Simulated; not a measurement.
# CdF₂: reflectivity and absorption

CdF₂, cubic, space group Fm3̄m (No. 225), with a = 5.388 Å. The run used PBE, from independent transitions between the bands, on a mesh of 8 × 8 × 8 k-points, with Gaussian lines of 0.25 eV full width. The curves follow from the dielectric function.

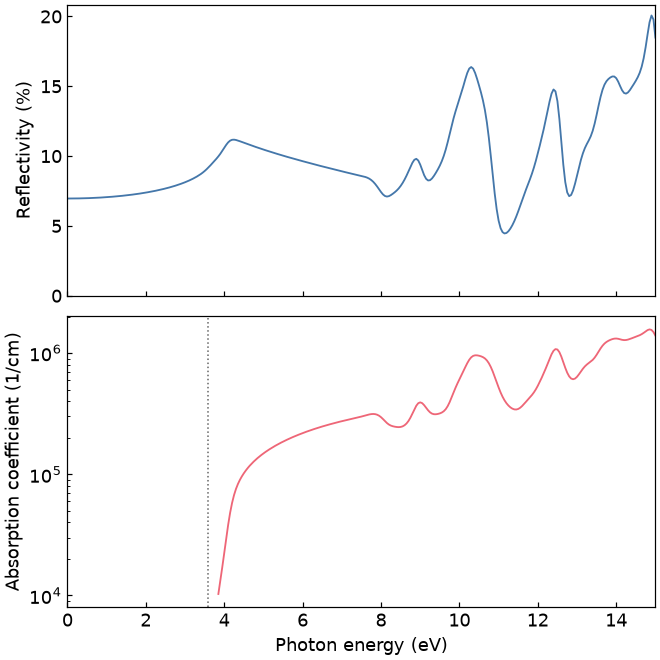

At normal incidence a surface in air reflects 7.4 % of light of 2.0 eV. The dotted line marks the smallest vertical gap on the mesh, 3.60 eV. The absorption curve is drawn from 3.8 eV on, since nearer the gap the width of the lines shapes it. At 5.0 eV the coefficient is 150000 per cm, so the intensity falls to 1/e within 67.3 nm.

Small bumps, above all near the onset, can be left over from the k-mesh. Excitons are missing, so measured absorption is stronger near its onset. Local fields are left out too. The smallest gap of all, 3.16 eV on the mesh, is indirect; the weak absorption that sets in there needs phonons and is missing here. PBE as a rule gives too small gaps, so direct absorption probably starts at a higher energy in the real crystal.

Values given without a source come from calculations.

Measured cost: 3.1 s on 4 threads of Intel Xeon 6975P-C (Granite Rapids), shared host (SCF and optical response, PBE, CdF2, 3 atoms, k-mesh 7×7×7, cutoff 420 eV, dense mesh 8×8×8).
